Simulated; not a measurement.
Geometry relaxation, with input and output: Ti₃C (part 1 of 2)

Ti₃C (slab, 4 atoms in the cell), computed with DFT, PBE, plane waves, PAW, PAW set soft_1, no spin polarisation.

The structure derives from an entry of the Crystallography Open Database. The input holds or restrains some coordinates. Forces given for the steps count only the free coordinates.

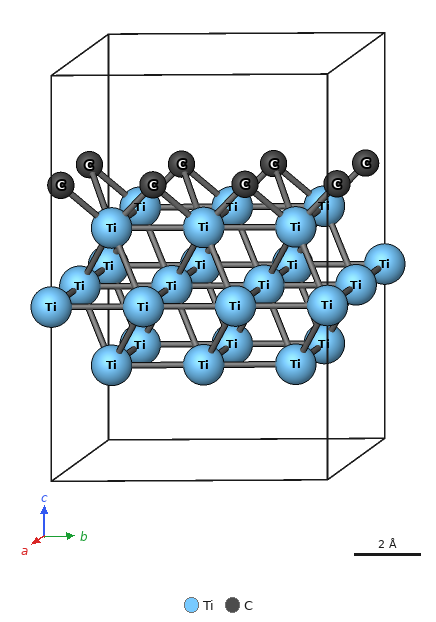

The starting structure (ball-and-stick view of the 2 × 3 repeat of the cell, with the vacuum cut short, seen slightly off an axis). An atom can appear more than once, as a periodic image.

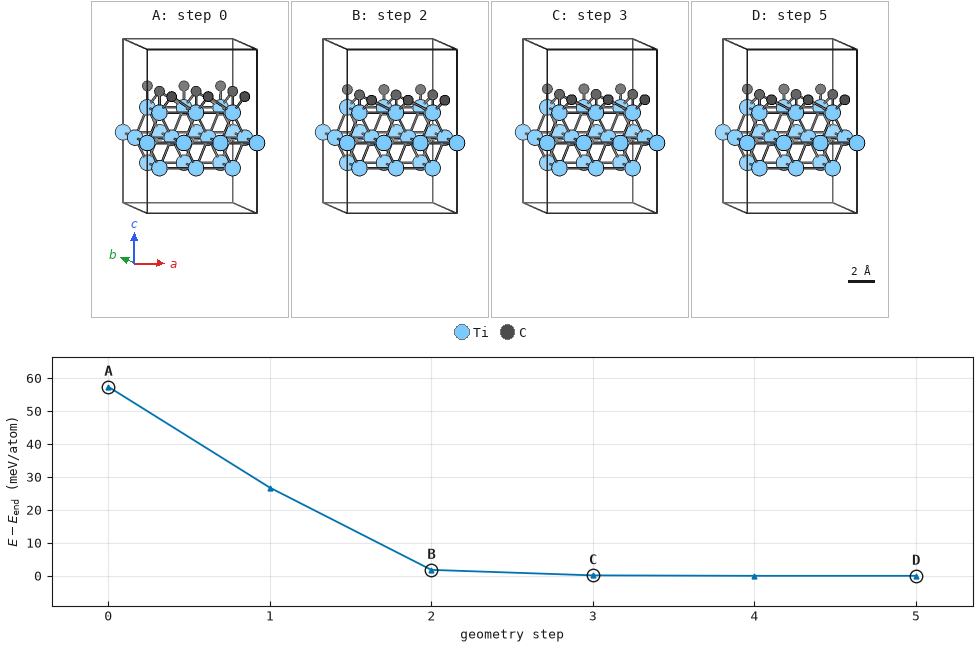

Frames of the restrained relaxation (ball-and-stick view of the 3 × 2 repeat of the cell, with the vacuum cut short, seen slightly off an axis) above the curves, on which the letters mark them (the first geometry is step 0 here and step 1 in the log).

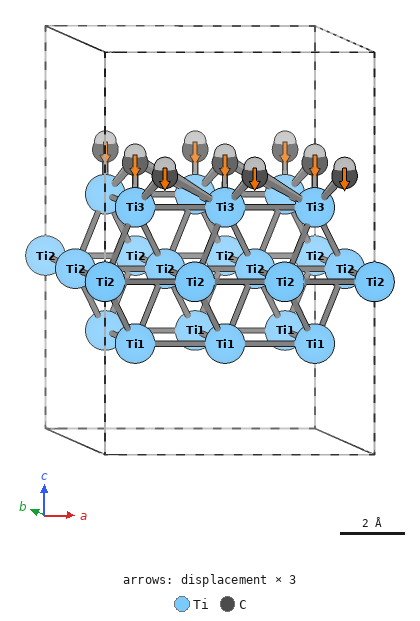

Start (faint) and end (solid) with the displacements as orange arrows, magnified 3 times (ball-and-stick view of the 3 × 2 repeat of the cell, with the vacuum cut short, seen slightly off an axis). Over 5 geometry steps the energy falls by 57.4 meV per atom. Largest force component: 1.6 eV/Å at the start, 0.0035 eV/Å at the end. The largest move is that of C4, 0.25 Å. Ti stays in place. The cell doesn't change. Among the contacts that change: Ti3–C4 1.974 → 1.798 Å. Among the angles that change: Ti3–C4–Ti3 85.1° → 94.7°, Ti3–C4–Ti3 86.1° → 93.7°, Ti3–C4–Ti3 69.0° → 73.9°. (Atoms are counted from 1 in the order of the input.)

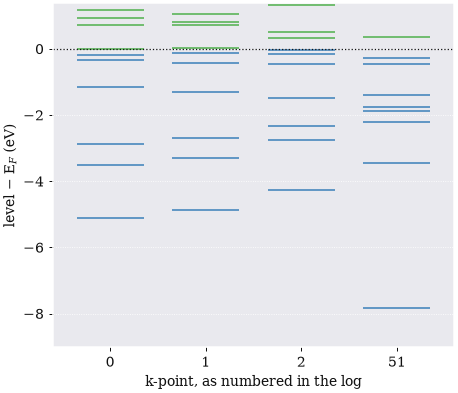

Kohn–Sham levels near the Fermi level (dotted) at the few k-points that the log prints; levels within 0.02 eV of each other stand side by side. The system is metallic on the full mesh.

The input and output of the run follow.

**Input**
```yaml
crystal:
  lattice:
    - [2.8192036111, 0.0, 0.0]
    - [-0.939734537, 2.6579706546, 0.0]
    - [0.0, 0.0, 19.826380336]
  atoms:
    - { symbol: Ti, position: [0.5, 0.5, 0.2017514005] }
    - { symbol: Ti, position: [0.0, 0.0, 0.3111715305] }
    - { symbol: Ti, position: [0.5, 0.5, 0.4199647235] }
    - { symbol: C, position: [0.6666666667, 1.0, 0.4936039847] }
kpoints:
  mp_grid: { grid: [10, 10, 1] }
hamiltonian:
  xc: pbe
  pseudopotentials: { kind: paw, paw: { folder: soft_1 } }
scf:
  occupations: { method: gaussian, width: 0.1 }
  mixing: { preconditioner: resta }
  eigensolver: { kind: davidson }
output:
  forces: true
  eigenvalues: true
relax:
  adjacent_minimum: "off"
  f_tol: 0.025
  max_steps: 16
  constraints: [{ sites: [0, 1, 2] }, { sites: [3], fix: xy }]
efield:
  axis: 3
  dipole_correction: true
  ramp_width: 0.04
```

Launch command:
```bash
dft run input.yaml --threads 1 --pin off --max-ram 3072MiB --backend cpu --events-out ev --progress --plain --runs-dir out
```

**Output**
```
Engine: dft, x86_64-unknown-linux-gnu
Pseudopotentials: kind: paw
Pseudopotential: Ti, paw, valence charge 12, recommended cutoff 420 eV (normal), [file]
Pseudopotential: C, paw, valence charge 4, recommended cutoff 420 eV (normal), [file]
Functional definition: PBE
  parameter kappa = 0.804
  parameter beta = 0.06672455060314922
  exchange = pbe_x(kappa = kappa, mu = beta*pi^2/3)
  correlation = pbe_c(beta = beta)
Crystal: 4 atoms, lattice volume = 148.566 Å³
Basis set: ecut = 420 eV, 2913 PW (Γ), exchange–correlation on 40×40×270 points (8 copies of the dense FFT grid, shifted against one another)
Bands: 24, of which v1, the nominal top of the filled ones, is band 20 counted from 1 (19 counted from 0)
Symmetry: 1 space group operations
Space group: P1 (ITA 1), of the structure as read, at distance tolerance 5.3e-5 Å
k-points: 52 of 100 (time reversal used)
Non-local potential: Ti, projectors of the file, l = 0: 3, l = 1: 2, l = 2: 3, l = 3: 1
Non-local potential: C, projectors of the file, l = 0: 2, l = 1: 2, l = 2: 1
PAW form: soft (Blöchl's): semilocal exchange-correlation on the pseudo side does not see the compensation charge
PAW one-centre angular grid: Ti, 590 points (default); XC on 64 Gauss nodes
PAW one-centre angular grid: C, 110 points (default); XC on 64 Gauss nodes
Initial density: superposition of atomic densities (neutral atoms: chi_scale 0, normalization atom)
Initial wavefunctions: pseudopotential atomic-orbital guess
Functional: x = pbe(κ = 0.804, μ = 0.2195149727645171), c = pbe(β = 0.06672455060314922)
SCF iter   1: F=—  HF=-7748.334535 eV  |F-HF|=—  |Δ(HF+E_count)|=         —  Δρ=6.21e-2  dr2=5.94e1  ethr=1.00e-1  p=-0.000 e·Å  D=-7.24e-8 V/Å  ΔV_dip=0.00 eV  dr2_dipole=1.73e1  V_vac-E_F(+/−)=8.76/8.76 eV  ⟨swp⟩=3.9  Hψ=3706  notcnv=0
efield: sawtooth ramp at fractional position 0.8277 (placed from the atoms, in the widest stretch of the axis that holds none; the zero of the levels goes with the place), width 0.0400; the density the first Hamiltonian is built on has a dipole p = -0.000 e·Å; the dipole correction subtracts the counter field D = -7.24e-8 V/Å, which shifts the + side's vacuum level by +0.00 eV against the − side's; the planar-averaged density in the ramp window peaks in size at 2.5e-7 e/Å³
preconditioner: resta → none: no Penn estimate of ε∞ (the spectrum reads as a metal's), so the residual is mixed unfiltered; type scf.mixing.eps_inf to filter at a value of your own  [metal: Δε(μ)=0.019 eV  Ē_g=3.761 eV  σ=0.100 eV  W_gap=0.11  ℏωp=12.2 eV]
SCF iter   2: F=—  HF=-8371.166763 eV  |F-HF|=—  |Δ(HF+E_count)|=    6.23e2  Δρ=6.35e-1  dr2=1.05e4  ethr=1.00e-1  p=-2.665 e·Å  D=-3.25e0 V/Å  ΔV_dip=64.36 eV  dr2_dipole=8.07e3  V_vac-E_F(+/−)=51.91/-12.45 eV  ⟨swp⟩=12.5  Hψ=7904  notcnv=0  defer=1  κ⁻¹=1.0e0(r=1)
preconditioner: resta → Resta (q_TF=auto, 2.192 Å⁻¹)  ε∞=4.1, the Penn estimate 4.053059600739147  [insulator: Δε(μ)=0.105 eV  Ē_g=9.550 eV  σ=0.100 eV  W_gap=0.53  ℏωp=16.7 eV  vacuum switching on, ρ_ref=6.6e-3 e/Å³]
SCF iter   3: F=—  HF=-7752.357632 eV  |F-HF|=—  |Δ(HF+E_count)|=    6.19e2  Δρ=1.23e-1  dr2=1.14e2  ethr=1.00e-1  p=0.251 e·Å  D=3.06e-1 V/Å  ΔV_dip=-6.06 eV  dr2_dipole=1.67e0  V_vac-E_F(+/−)=5.44/11.55 eV  ⟨swp⟩=10.6  Hψ=7531  notcnv=0  defer=1  κ⁻¹=2.5e-3(r=2)
SCF iter   4: F=—  HF=-7745.985416 eV  |F-HF|=—  |Δ(HF+E_count)|=    6.37e0  Δρ=4.94e-2  dr2=1.08e1  ethr=1.00e-1  p=0.369 e·Å  D=4.49e-1 V/Å  ΔV_dip=-8.90 eV  dr2_dipole=2.77e0  V_vac-E_F(+/−)=7.16/15.96 eV  ⟨swp⟩=4.4  Hψ=2793  notcnv=0  κ⁻¹=1.1e-4(r=3)
SCF iter   5: F=—  HF=-7746.505603 eV  |F-HF|=—  |Δ(HF+E_count)|=   5.20e-1  Δρ=2.41e-2  dr2=8.12e0  ethr=2.69e-2  p=0.390 e·Å  D=4.75e-1 V/Å  ΔV_dip=-9.42 eV  dr2_dipole=4.05e0  V_vac-E_F(+/−)=6.80/16.12 eV  ⟨swp⟩=6.2  Hψ=3487  notcnv=0  κ⁻¹=3.7e-5(r=4)
SCF iter   6: F=—  HF=-7745.956309 eV  |F-HF|=—  |Δ(HF+E_count)|=   5.49e-1  Δρ=1.17e-2  dr2=2.20e0  ethr=2.03e-2  p=0.315 e·Å  D=3.84e-1 V/Å  ΔV_dip=-7.60 eV  dr2_dipole=6.33e-1  V_vac-E_F(+/−)=7.01/14.51 eV  ⟨swp⟩=2.6  Hψ=2535  notcnv=0  κ⁻¹=2.9e-6(r=5)
SCF iter   7: F=—  HF=-7745.590720 eV  |F-HF|=—  |Δ(HF+E_count)|=   3.66e-1  Δρ=2.52e-2  dr2=4.30e0  ethr=5.51e-3  p=0.096 e·Å  D=1.17e-1 V/Å  ΔV_dip=-2.33 eV  dr2_dipole=1.59e0  V_vac-E_F(+/−)=7.28/9.56 eV  ⟨swp⟩=5.8  Hψ=3294  notcnv=0  κ⁻¹=2.3e-6(r=6)
SCF iter   8: F=—  HF=-7745.870692 eV  |F-HF|=—  |Δ(HF+E_count)|=   2.80e-1  Δρ=4.03e-2  dr2=3.57e1  ethr=5.51e-3  p=0.139 e·Å  D=1.70e-1 V/Å  ΔV_dip=-3.36 eV  dr2_dipole=1.26e1  V_vac-E_F(+/−)=7.29/10.57 eV  ⟨swp⟩=8.8  Hψ=3044  notcnv=0  κ⁻¹=7.3e-7(r=7)
SCF iter   9: F=—  HF=-7745.723293 eV  |F-HF|=—  |Δ(HF+E_count)|=   1.47e-1  Δρ=3.59e-2  dr2=2.84e1  ethr=5.51e-3  p=0.107 e·Å  D=1.30e-1 V/Å  ΔV_dip=-2.58 eV  dr2_dipole=1.01e1  V_vac-E_F(+/−)=7.29/9.80 eV  ⟨swp⟩=2.0  Hψ=2496  notcnv=0  κ⁻¹=6.1e-8(r=8)
SCF iter  10: F=—  HF=-7745.269896 eV  |F-HF|=—  |Δ(HF+E_count)|=   4.53e-1  Δρ=1.02e-2  dr2=2.71e0  ethr=5.51e-3  p=-0.060 e·Å  D=-7.33e-2 V/Å  ΔV_dip=1.45 eV  dr2_dipole=1.03e0  V_vac-E_F(+/−)=7.06/5.59 eV  ⟨swp⟩=5.1  Hψ=2741  notcnv=0  κ⁻¹=1.3e-7(r=8)
iter 11 solved again at ethr=8.54e-5 eV; its pass at ethr=5.51e-3 eV (dr2=3.42e-2 eV) is discarded
SCF iter  11: F=—  HF=-7745.262612 eV  |F-HF|=—  |Δ(HF+E_count)|=   7.28e-3  Δρ=5.91e-3  dr2=1.20e-1  ethr=8.54e-5  p=-0.126 e·Å  D=-1.53e-1 V/Å  ΔV_dip=3.04 eV  dr2_dipole=4.30e-3  V_vac-E_F(+/−)=7.00/3.96 eV  ⟨swp⟩=6.7  Hψ=6596  notcnv=0  κ⁻¹=1.1e-5(r=8)
eigensolver tolerance schedule calibrated: the retry pair's looser diagonalisation under-reported the residual by θ = 0.72 (0.40/decade); ethr = c·dr2/N_el runs at the constant in force after the calibration composes with the one it found (an armed cap, an earlier calibration), c = 6.4e-3
SCF iter  12: F=—  HF=-7745.251602 eV  |F-HF|=—  |Δ(HF+E_count)|=   1.10e-2  Δρ=2.33e-3  dr2=5.41e-2  ethr=1.92e-5  p=-0.102 e·Å  D=-1.24e-1 V/Å  ΔV_dip=2.45 eV  dr2_dipole=2.05e-2  V_vac-E_F(+/−)=6.91/4.46 eV  ⟨swp⟩=5.8  Hψ=3864  notcnv=0  κ⁻¹=8.2e-6(r=8)
SCF iter  13: F=—  HF=-7745.251405 eV  |F-HF|=—  |Δ(HF+E_count)|=   1.97e-4  Δρ=1.48e-3  dr2=1.30e-2  ethr=8.65e-6  p=-0.106 e·Å  D=-1.29e-1 V/Å  ΔV_dip=2.56 eV  dr2_dipole=1.12e-5  V_vac-E_F(+/−)=6.79/4.24 eV  ⟨swp⟩=4.1  Hψ=2895  notcnv=0  κ⁻¹=6.2e-6(r=8)
SCF iter  14: F=—  HF=-7745.251157 eV  |F-HF|=—  |Δ(HF+E_count)|=   2.48e-4  Δρ=6.75e-4  dr2=1.16e-2  ethr=2.08e-6  p=-0.096 e·Å  D=-1.17e-1 V/Å  ΔV_dip=2.33 eV  dr2_dipole=5.74e-3  V_vac-E_F(+/−)=6.74/4.41 eV  ⟨swp⟩=5.7  Hψ=3457  notcnv=0  κ⁻¹=4.0e-6(r=8)
SCF iter  15: F=—  HF=-7745.251006 eV  |F-HF|=—  |Δ(HF+E_count)|=   1.51e-4  Δρ=2.64e-4  dr2=3.66e-4  ethr=1.85e-6  p=-0.098 e·Å  D=-1.20e-1 V/Å  ΔV_dip=2.38 eV  dr2_dipole=5.28e-5  V_vac-E_F(+/−)=6.72/4.34 eV  ⟨swp⟩=3.4  Hψ=2482  notcnv=0  κ⁻¹=5.0e-7(r=8)
SCF iter  16: F=—  HF=-7745.251017 eV  |F-HF|=—  |Δ(HF+E_count)|=   1.09e-5  Δρ=9.18e-5  dr2=4.27e-5  ethr=5.84e-8  p=-0.097 e·Å  D=-1.19e-1 V/Å  ΔV_dip=2.35 eV  dr2_dipole=1.05e-5  V_vac-E_F(+/−)=6.70/4.35 eV  ⟨swp⟩=6.2  Hψ=3773  notcnv=0  κ⁻¹=4.1e-7(r=8)
SCF iter  17: F=—  HF=-7745.251018 eV  |F-HF|=—  |Δ(HF+E_count)|=   9.87e-7  Δρ=3.88e-5  dr2=1.70e-5  ethr=6.83e-9  p=-0.097 e·Å  D=-1.19e-1 V/Å  ΔV_dip=2.35 eV  dr2_dipole=7.50e-6  V_vac-E_F(+/−)=6.69/4.34 eV  ⟨swp⟩=5.8  Hψ=3548  notcnv=0  κ⁻¹=6.2e-8(r=8)
SCF iter  18: F=-7745.251017 eV  HF=-7745.251018 eV  |F-HF|=5.50e-7  |Δ(HF+E_count)|=   1.91e-7  Δρ=9.80e-6  dr2=5.10e-7  ethr=2.72e-9  p=-0.097 e·Å  D=-1.19e-1 V/Å  ΔV_dip=2.35 eV  dr2_dipole=2.20e-7  V_vac-E_F(+/−)=6.69/4.34 eV  ⟨swp⟩=3.1  Hψ=2616  notcnv=0
SCF 1 converged in 18 iterations: F = -7745.251017 eV  dr2 = 5.10e-7
  Residual-converged pass: ⟨swp⟩=3.5  Hψ=2548  notcnv=0  max |occ|·‖R‖ = 8.3e-5 eV (tolerance 8.3e-5 eV)  dr2=6.89e-7  dr2_onsite=2.22e-8  max |Δocc| = 1.7e-8
  greatest PAW one-centre occupation: 0.999 electrons in one spin orbital (limit 2), on the Ti atom at site 1 (counted from 0), in its partial waves of l = 0
relax step   1: F+E_penalty+E_count = -7745.25101734 eV  Δ(F+E_penalty+E_count) = +0.000e0 eV  max|allowed force component| = 1.599e0 eV/Å  Δτ_max = 0.0000 Å  (18 SCF iters, dr2 threshold 1.56e-5 eV, accepted)
Initial density: handed on by an earlier stage of this run
Initial wavefunctions: those handed on with the density
iter 1 solved again at ethr=8.64e-3 eV; its pass at ethr=1.00e-1 eV (dr2=3.46e0 eV) is discarded
```

The run behind this (4 atoms in its input) took 3.3 min of wall time on one thread of Intel Xeon Platinum 8259CL (Skylake/Cascade Lake), with a peak memory of 0.45 GiB. The host was shared, so the time is rough. The program was a development build.
